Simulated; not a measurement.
## SiC (P6_3mc):V_C (site 1), thermodynamic levels from a 108-atom cell

Aim: at which Fermi levels does V_C (site 1) in SiC (P6_3mc) change its charge? The model is a cell of 108 host atoms with 1 C taken out.

Main program and level: unnamed code; place-levels on r2SCAN runs: charge-transition levels and formation energies with image-charge correction and potential alignment at the atomic sites; PAW set soft_1.

### Step 1. Set-up

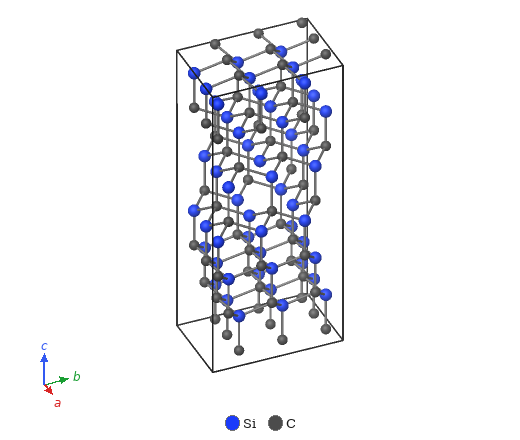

The starting structure, seen slightly off an axis (silicon blue, carbon dark grey). Bonds to atoms that aren't drawn are left out. Some periodic images of atoms are drawn too.

The cell holds 107 atoms: 54 Si and 53 C. Cell: a = 9.375 Å, b = 9.375 Å, c = 15.334 Å, α = 90.0°, β = 90.0°, γ = 120.0°. It derives from SiC (space group P6_3mc). Nearest the centre at fractional (0.556, 0.444, 0.542): Si88 at 1.91 Å, Si100 at 1.91 Å, Si53 at 1.91 Å, Si51 at 1.92 Å, C47 at 3.12 Å, C94 at 3.12 Å, C11 at 3.12 Å, C106 at 3.12 Å.

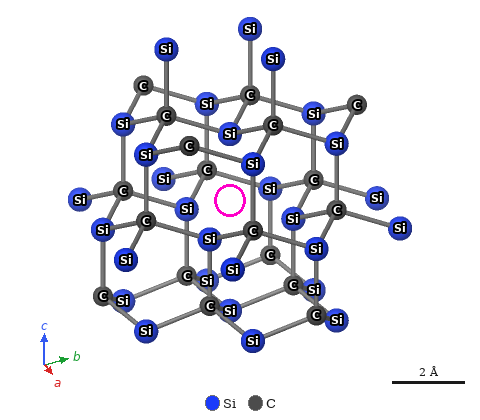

The atoms within 5 Å of the centre. A ring marks the centre wherever it is empty.

The host's dielectric constants go in as inputs: (7.09, 7.09, 7.35) for the electrons alone, (10.43, 10.43, 10.95) with the ions, computed on the host (DFPT, PBEsol, on the r2SCAN cell), and a cell off the functional's own equilibrium shifts the ionic part.

The relaxed host is scaled by +1.5 % along all axes; the dielectric constants are those of the unstrained host.

The cell's shortest repeat is 9.4 Å.

### Step 2. Charge states

Levels follow from differences of total energies between charge states, each relaxed by itself.

Each atom starts 0.05 Å or so off its site in a random direction: a symmetric start keeps its symmetry, and would miss off-centre moves and Jahn–Teller distortions. Forces are taken at one point at (¼, ¼, ¼). The cell holds 2 electrons more than the neutral one, with a uniform background that keeps it neutral on the whole.

The sampling was tested on the host first: at the k-points planned (1x1x1 shifted 0.25 0.25 0.25) its energy lies -0.040 eV an atom from the dense-mesh value, a large miss, so this sampling is coarse for the host.

One state's input; the others differ in charge, spin, start and seed, and in occupations where the table says so.

qm2.relax/input.yaml reads:

```yaml
crystal:
  lattice:
    - [3.12484495, 0.0, 0.0]
    - [-1.56242248, 2.70619511, 0.0]
    - [0.0, 0.0, 15.33448237]
  atoms:
    - { symbol: Si, position: [0.33333333, 0.66666667, 0.8329854] }
    - { symbol: Si, position: [0.66666667, 0.33333333, 0.3329854] }
    - { symbol: Si, position: [0.66666667, 0.33333333, 0.66650102] }
    - { symbol: Si, position: [0.33333333, 0.66666667, 0.16650102] }
    - { symbol: Si, position: [0.0, 0.0, 0.49972248] }
    - { symbol: Si, position: [0.0, 0.0, 0.99972248] }
    - { symbol: C, position: [0.0, 0.0, 0.87436694] }
    - { symbol: C, position: [0.0, 0.0, 0.37436694] }
    - { symbol: C, position: [0.33333333, 0.66666667, 0.70799668] }
    - { symbol: C, position: [0.66666667, 0.33333333, 0.20799668] }
    - { symbol: C, position: [0.66666667, 0.33333333, 0.54152848] }
    - { symbol: C, position: [0.33333333, 0.66666667, 0.04152848] }
  supercell: [3, 3, 1]
  defects: [{ vacancy: 58 }]
total_charge: -2
basis:
  ecutwfc: 500
  xc_grid: 2
hamiltonian:
  xc: r2scan
  pseudopotentials: { kind: paw, paw: { folder: soft_1 } }
kpoints:
  mp_grid: { grid: [1, 1, 1], shift: [0.25, 0.25, 0.25] }
scf:
  occupations: { method: fixed }
  max_iter: 80
output:
  forces: true
  charged_corrections:
    epsilon: [7.09, 7.09, 7.35]
    static_epsilon: [10.43, 10.43, 10.95]
relax:
  f_tol: 0.02
  max_steps: 80
  random_displacement: { amplitude: 0.05, seed: 5799 }
checkpoint:
  write: "../qm2.relax.run"
  compress: false
  write_wavefunctions: true
  write_every: 100000
```

Run with:

```sh
$ dft run input.yaml --threads 4 --pin off --max-ram 15073MiB --backend cpu --events-out ev --progress --plain --runs-dir out
```

The relaxed structure is kept and the sampling changed to a 2×2×2 shifted mesh.

The run of this state that the levels use, under r2SCAN:

qm2.point/input.yaml reads:

```yaml
crystal:
  checkpoint: "../qm2.relax.run"
  host: checkpoint
total_charge: -2
basis:
  ecutwfc: 500
  xc_grid: 2
hamiltonian:
  xc: r2scan
  pseudopotentials: { kind: paw, paw: { folder: soft_1 } }
kpoints:
  mp_grid: { grid: [2, 2, 2], shift: [0.5, 0.5, 0.5] }
scf:
  occupations: { method: fermi_dirac, width: 0.01 }
  max_iter: 80
output:
  forces: true
  eigenvalues: true
  charged_corrections:
    epsilon: [7.09, 7.09, 7.35]
    static_epsilon: [10.43, 10.43, 10.95]
    defect_position: [0.555556, 0.444444, 0.541528]
  eigenstates: { localisation: true }
  populations: true
  band_densities: [{ bands: [v1, v1] }, { bands: [c1, c1] }]
  write_density: true
  write_potential: true
  volumetric_format: npy
checkpoint:
  read: "../qm2.relax.run"
  write: "../qm2.point.run"
  compress: false
  write_wavefunctions: false
  write_every: 100000
```

Relaxations under r2SCAN at one point at (¼, ¼, ¼); times on 4 threads of Arm Neoverse V2, shared host:

```csv
charge,moment (μB),occupations,outcome,steps,largest displacement against the far atoms (Å),time
−2,0,fixed,converged,17,0.32,6.3 min
−1,1,fixed,converged,26,0.26,28 min
0,0,fixed,converged,8,0.25,3.1 min
+1,1,fixed,converged,8,0.11,9.1 min
+2,0,fixed,converged,6,0.19,2.6 min
−2,2,fixed,converged,7,0.22,7.9 min
```

Single points under r2SCAN at a 2×2×2 shifted mesh; times on 4 threads of Arm Neoverse V2, shared host:

```csv
charge,moment (μB),occupations,outcome,time
−2,0,fermi-dirac,converged,2.8 min
−1,1,fermi-dirac,converged,7.5 min
0,0,fermi-dirac,converged,2.9 min
+1,1,fermi-dirac,converged,9.2 min
+2,0,fermi-dirac,converged,2.6 min
−2,2,fermi-dirac,converged,7.2 min
```

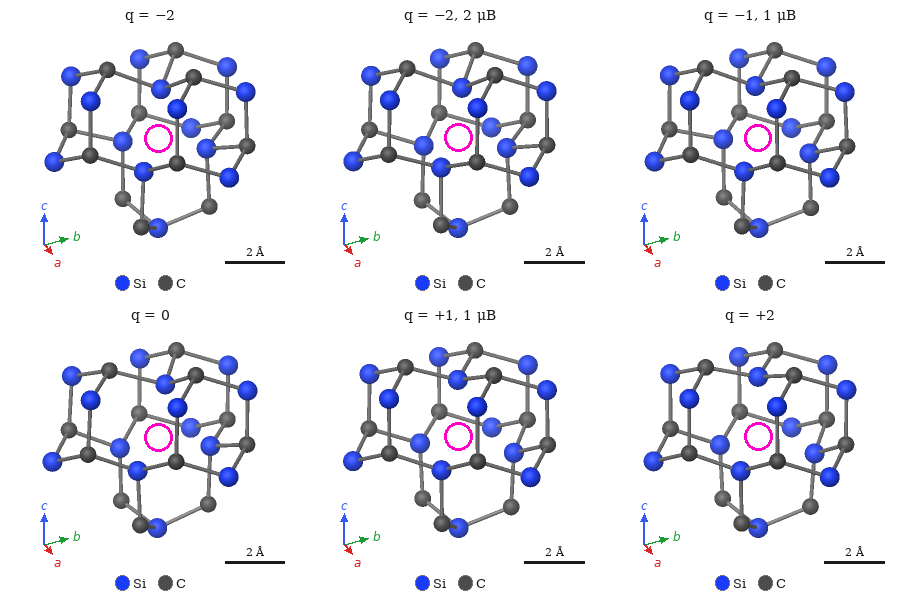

The structures near the centre after relaxation with r2SCAN, by charge. A ring marks the centre wherever it is empty.

Distances (Å) from the ideal centre to the nearest atoms after relaxation with r2SCAN:

```csv
charge,moment (μB),1.,2.,3.,4.,5.,6.
−2,0,Si 1.69,Si 1.71,Si 1.78,Si 1.82,C 3.07,C 3.07
−2,2,Si 1.74,Si 1.74,Si 1.75,Si 1.78,C 3.08,C 3.09
−1,1,Si 1.77,Si 1.79,Si 1.87,Si 1.87,C 3.01,C 3.03
0,0,Si 1.85,Si 1.87,Si 1.91,Si 1.93,C 2.98,C 3.01
+1,1,Si 1.98,Si 1.98,Si 2.00,Si 2.01,C 3.10,C 3.10
+2,0,Si 2.03,Si 2.07,Si 2.07,Si 2.11,C 3.11,C 3.12
```

### Step 3. place-levels, r2SCAN

A charged cell interacts with its images and the background, and its potential has another zero than the host's. place-levels removes the first by a point-charge model, screened by the static dielectric constant since the ions have relaxed around the charge, and the second by comparing potentials at atoms far from the defect.

The host is a run of the defect-free crystal in the same cutoffs, grids and k-points, so that basis and sampling errors cancel in part in the differences. The host is run in a cell of 12 atoms on a matching mesh. Its band edges are searched through the zone by a band path, so the gap is smaller than, or equal to, that on the mesh. Chemical potentials are energies per atom of C (diamond), run with the same functional and cutoff. Carbon is taken as diamond, which semilocal functionals can put about 0.1 eV an atom over graphite.

levels.point.yaml reads:

```yaml
host:
  run: host.point.run
states: [qm2.point.run, qm1_M1.point.run, q0.point.run, qp1_M1.point.run, qp2.point.run, qm2_M2.point.run]
geometry_from:
  qm2.point.run: qm2.relax.run
  qm1_M1.point.run: qm1_M1.relax.run
  q0.point.run: q0.relax.run
  qp1_M1.point.run: qp1_M1.relax.run
  qp2.point.run: qp2.relax.run
  qm2_M2.point.run: qm2_M2.relax.run
  host.point.run: host.relax.run
chemical_potentials:
  C:
    energy: -251.553391
    dataset: "<sha256 of the dataset>"
epsilon: [7.09, 7.09, 7.35]
static_epsilon: [10.43, 10.43, 10.95]
vertical:
  - { from: qm2.point.run, to: qm2.point_neutral.run }
  - { from: qm1_M1.point.run, to: qm1_M1.point_neutral.run }
  - { from: qp1_M1.point.run, to: qp1_M1.point_neutral.run }
  - { from: qp2.point.run, to: qp2.point_neutral.run }
  - { from: qm2_M2.point.run, to: qm2_M2.point_neutral.run }
```

Run with:

```sh
$ dft place-levels levels.point.yaml -- --threads 4 --pin off --max-ram 15073MiB
```

Numbers of over 12 decimals in the logs are rounded to 6 here.

Output:

```text
[... repeated set-up lines and file paths are left out, and long positions are rounded to six places ...]
(+2/+1) 1.302 eV above the valence edge, 1.064 eV under the conduction edge
(+1/0) 1.441 eV above the valence edge, 0.925 eV under the conduction edge
(0/-1) 2.250 eV above the valence edge, 0.116 eV under the conduction edge
(-1/-2) 2.648 eV above the valence edge (+2.683 eV without the band-filling correction), in the conduction band
formation energy of charge +2: +2.364 eV with the Fermi level at the valence edge
formation energy of charge +1: +3.666 eV with the Fermi level at the valence edge
formation energy of charge 0: +5.107 eV with the Fermi level at the valence edge
formation energy of charge -1: +7.357 eV with the Fermi level at the valence edge
formation energy of charge -2: +10.005 eV with the Fermi level at the valence edge
vertical -2 to 0: no energy, since no alignment is typed
  the change from vertical[0].from (qm2.point.run) to vertical[0].to (qm2.point_neutral.run): by its potential at epsilon [7.09, 7.09, 7.35] it stands at 0.545 0.457 0.541, with an rms radius of about 2.6 Å (1.5 1.5 1.5 Å across the planes of the cell's [...]
vertical -1 to 0: no energy, since no alignment is typed
  the change from vertical[1].from (qm1_M1.point.run) to vertical[1].to (qm1_M1.point_neutral.run): by its potential at epsilon [7.09, 7.09, 7.35] it stands at 0.568 0.465 0.531, with an rms radius of about 2.3 Å (1.0 1.8 1.0 Å across the planes of the cell's [...]
vertical +1 to 0: no energy, since no alignment is typed
  the change from vertical[2].from (qp1_M1.point.run) to vertical[2].to (qp1_M1.point_neutral.run): by its potential at epsilon [7.09, 7.09, 7.35] it stands at 0.547 0.454 0.548, with an rms radius of about 2.9 Å (1.5 1.5 2.0 Å across the planes of the cell's [...]
vertical +2 to 0: no energy, since no alignment is typed
  the change from vertical[3].from (qp2.point.run) to vertical[3].to (qp2.point_neutral.run): by its potential at epsilon [7.09, 7.09, 7.35] it stands at 0.544 0.457 0.541, with an rms radius of about 3.3 Å (1.7 1.7 2.2 Å across the planes of the cell's [...]
vertical -2 to 0: no energy, since no alignment is typed
  the change from vertical[4].from (qm2_M2.point.run) to vertical[4].to (qm2_M2.point_neutral.run): by its potential at epsilon [7.09, 7.09, 7.35] it stands at 0.549 0.452 0.537, with an rms radius of about 2.4 Å (1.4 1.3 1.5 Å across the planes of the cell's [...]
  edges by r2scan, gap 2.366 eV; the host is sampled to repeats of 18.75 Å
  the defect's cells are sampled to repeats of 18.75 Å, like sampling
  charge +2: -47894.2370 eV with its correction of +0.409 eV, at epsilon [10.43, 10.43, 10.95], aligned at sites: -0.1237 eV, mean over 69 atomic sites at or beyond 4.69 Å from the host's site at [0.5554, 0.4447, 0.5416] by the defect at [0.5556, 0.4444, [...]
  charge +1: -47884.0553 eV with its correction of +0.064 eV, at epsilon [10.43, 10.43, 10.95], aligned at sites: -0.1004 eV, mean over 69 atomic sites at or beyond 4.69 Å from the host's site at [0.5554, 0.4447, 0.5416] by the defect at [0.5556, 0.4444, [...]
  charge 0: +0.000 eV for its dipole among its images, +0.031 omitted
  charge -1: -47862.6039 eV with its correction of +0.222 eV, at epsilon [10.43, 10.43, 10.95], aligned at sites: -0.0581 eV, mean over 69 atomic sites at or beyond 4.69 Å from the host's site at [0.5554, 0.4447, 0.5416] by the defect at [0.5556, 0.4444, [...]
  charge -2: -47851.0407 eV with its correction of +0.743 eV, at epsilon [10.43, 10.43, 10.95], aligned at sites: -0.0433 eV, mean over 69 atomic sites at or beyond 4.69 Å from the host's site at [0.5554, 0.4447, 0.5416] by the defect at [0.5556, 0.4444, [...]
  charge -2: states[0] (qm2.point.run) stands 0.045 eV higher, with a moment of 0.00 μB against 2.00
  of states[4] (qp2.point.run): it parts from the run at its places by a charge that spreads by about 1.7 Å along one vector (1.4 Å or more is wide), by its potential at epsilon [7.09, 7.09, 7.35], taken for that of held ions (one typed too small widens it), [...]
  of states[3] (qp1_M1.point.run): it parts from the run at its places by a charge that spreads by about 1.5 Å along one vector (1.4 Å or more is wide), by its potential at epsilon [7.09, 7.09, 7.35], taken for that of held ions (one typed too small widens [...]
  of states[2] (q0.point.run): its sublattices stand up to 0.0462 Å off the host's, which by the two runs' forces adds about -0.01 eV to its energy against the host's, and moves the band edges: relax the crystal first, and build the cells on it
  of states[1] (qm1_M1.point.run): it parts from the run at its places by a charge that spreads by about 1.8 Å along one vector (1.4 Å or more is wide), by its potential at epsilon [7.09, 7.09, 7.35], taken for that of held ions (one typed too small widens [...]
  of states[5] (qm2_M2.point.run): it parts from the run at its places by a charge that spreads by about 1.4 Å along one vector (1.4 Å or more is wide), by its potential at epsilon [7.09, 7.09, 7.35], taken for that of held ions (one typed too small widens [...]
  of states[0] (qm2.point.run): it parts from the run at its places by a charge that spreads by about 1.5 Å along one vector (1.4 Å or more is wide), by its potential at epsilon [7.09, 7.09, 7.35], taken for that of held ions (one typed too small widens it), [...]
  of vertical[0].from (qm2.point.run): its sublattices stand up to 0.0382 Å off the host's, which by the two runs' forces adds about -0.01 eV to its energy against the host's, and moves the band edges: relax the crystal first, and build the cells on it; [...]
  vertical[0].to (qm2.point_neutral.run): levels filled in part (TS 0.009 eV): its energy is of no whole electron's
  of vertical[1].from (qm1_M1.point.run): stability_check_not_made; [...]
  of vertical[2].from (qp1_M1.point.run): stability_check_not_made; [...]
  vertical[2].to (qp1_M1.point_neutral.run): levels filled in part (TS 0.002 eV): its energy is of no whole electron's
  of vertical[3].from (qp2.point.run): it parts from the run at its places by a charge that spreads by about 1.7 Å along one vector (1.4 Å or more is wide), by its potential at epsilon [7.09, 7.09, 7.35], taken for that of held ions (one typed too small [...]
  vertical[3].to (qp2.point_neutral.run): levels filled in part (TS 0.005 eV): its energy is of no whole electron's
  of vertical[4].from (qm2_M2.point.run): stability_check_not_made; [...]
```

Wall time 0.77 s (4 threads of Arm Neoverse V2, shared host).

Levels between the charges placed, in eV above the valence top:

```csv
,gap (eV),(+2/+1),(+1/0),(0/−1),(−1/−2)
r2SCAN,2.37,1.30,1.44,2.25,2.65
```

Corrections by state:

```csv
charge,moment (μB),image terms and alignment (eV),band filling (eV),ε used,"over the lowest of its charge, as the program ranks them, band filling apart (eV)"
+2,0.0,0.409,-,"principal values (10.43, 10.43, 10.95)",0.000
+1,1.0,0.064,-,"principal values (10.43, 10.43, 10.95)",0.000
0,0.0,0.000,-,-,0.000
−1,1.0,0.222,-,"principal values (10.43, 10.43, 10.95)",0.000
−2,2.0,0.743,-0.035,"principal values (10.43, 10.43, 10.95)",0.000
−2,0.0,0.750,-,"principal values (10.43, 10.43, 10.95)",0.045
```

The charged structures listed were also run neutral, and place-levels reads from each pair, by the potential or the spins, how wide the charge is by which they differ; that can be the carrier of either run.

```csv
charge,rms radius (Å),spread where it is widest against the cell (Å),wide from (Å),reading
+2,3.3,1.67,1.41,wide
+1,2.9,1.54,1.41,wide
−1,2.3,1.77,1.41,wide
−2,2.4,1.42,1.41,wide
```

The neutral runs of these pairs need not share the spin of the lowest neutral state, and very wide values only mean spread over the cell.

From the program's caveats on the states, each cut to its opening words:

- charge +2: it parts from the run at its places by a charge that spreads by about 1.7 Å along one vector (1.4 Å or more is wide), by its potential at epsilon [7.09, 7.09, [...]
- charge +1 (1 μB), −2: it parts from the run at its places by a charge that spreads by about 1.5 Å along one vector (1.4 Å or more is wide), by its potential at epsilon [7.09, 7.09, [...]
- charge +1 (1 μB): the host's ions (past the first shell or, of a walk that freed a part, those that it held) aren't shown at rest: they stand up to 0.042 Å off their sites, 0.42 [...]
- charge +1 (1 μB), −1 (1 μB), −2 (2 μB): flagged: stability check not made
- charge 0: its sublattices stand up to 0.0462 Å off the host's, which by the two runs' forces adds about -0.01 eV to its energy against the host's, and moves the band [...]
- charge −1 (1 μB): it parts from the run at its places by a charge that spreads by about 1.8 Å along one vector (1.4 Å or more is wide), by its potential at epsilon [7.09, 7.09, [...]
- charge −2 (2 μB): it parts from the run at its places by a charge that spreads by about 1.4 Å along one vector (1.4 Å or more is wide), by its potential at epsilon [7.09, 7.09, [...]
- charge −2 (2 μB): a band-filling correction moves a carrier to the host's band edge, which changes its energy by -0.035 eV
- charge −2: its sublattices stand up to 0.0382 Å off the host's, which by the two runs' forces adds about -0.01 eV to its energy against the host's, and moves the band [...]

The host's formation energy from the elements is -0.342 eV per atom at this strain; it sets how far the chemical potentials can move.

(Part 1 of 2 ends here.)

[Logs are printed without paths, hosts, clocks, repeated set-up lines and the standing remarks that a program may print on its own settings, such as how far it seeks lower states.]

[Hosts, paths, dates, database ids (printed as entryN), source tags and the programs' standing remarks are cut or masked in the printed files.]

[Where a table of states has a column of steps, it counts the stored structures, which are thinned; the runs took as many ionic steps or more.]

[A defect's name tells the site on which it was built; relaxed atoms can leave that site.]

[For some hosts the program warned that the k-mesh of the response run may be too coarse for force constants and the static dielectric constant; such warnings are not shown here.]
